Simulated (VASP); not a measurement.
# Sr₂CaTeO₆: density of states

Sr₂CaTeO₆ (space group P2₁/c, No. 14); a = 5.780 Å, b = 5.858 Å, c = 10.015 Å and β = 125.0°. Calculated in VASP with the PBEsol functional (6 × 5 × 4 k-points). The cell was relaxed with PBEsol. Zero is the top of the valence band.

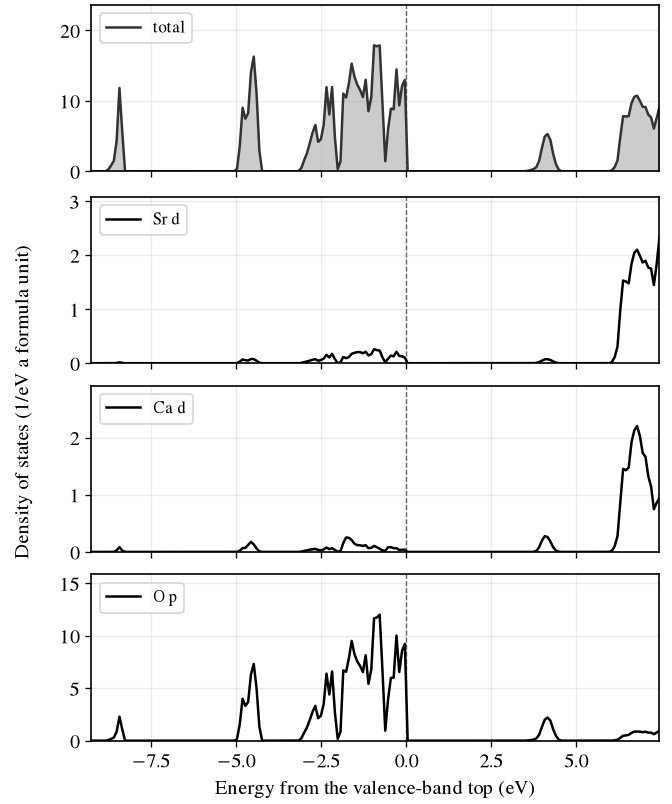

A gap of 3.43 eV parts the filled from the empty states on this mesh. The filled states reach without a break from zero down to about −3.1 eV and hold 28 electrons a formula unit; taken together they are mostly O p (about 65 %). The next group, from −5.0 to −4.3 eV, holds 6 electrons: mainly O p (about 45 %). Below them, between −8.8 and −8.4 eV, lie states for 2 electrons: a mix of Te s (35 %), O s (25 %) and O p (20 %). The run's other 36 electrons a formula unit lie deeper. In the first eV above the gap the states are a mix of O p (40 %) and Te s (25 %). Gaps from PBEsol tend to be too small. Shares are parts of the total, and like the curves by orbital they count only what lies inside spheres round the atoms. No spin–orbit coupling is included, which for Te changes the states noticeably.

Run time: 7.8 min on 8 MPI ranks of Intel Xeon Platinum 8259CL at 2.50GHz (Skylake/Cascade Lake), shared host (VASP, SCF and DOS, PBEsol, Sr2CaTeO6, 20 atoms, k-mesh 6×5×4, cutoff 520 eV).
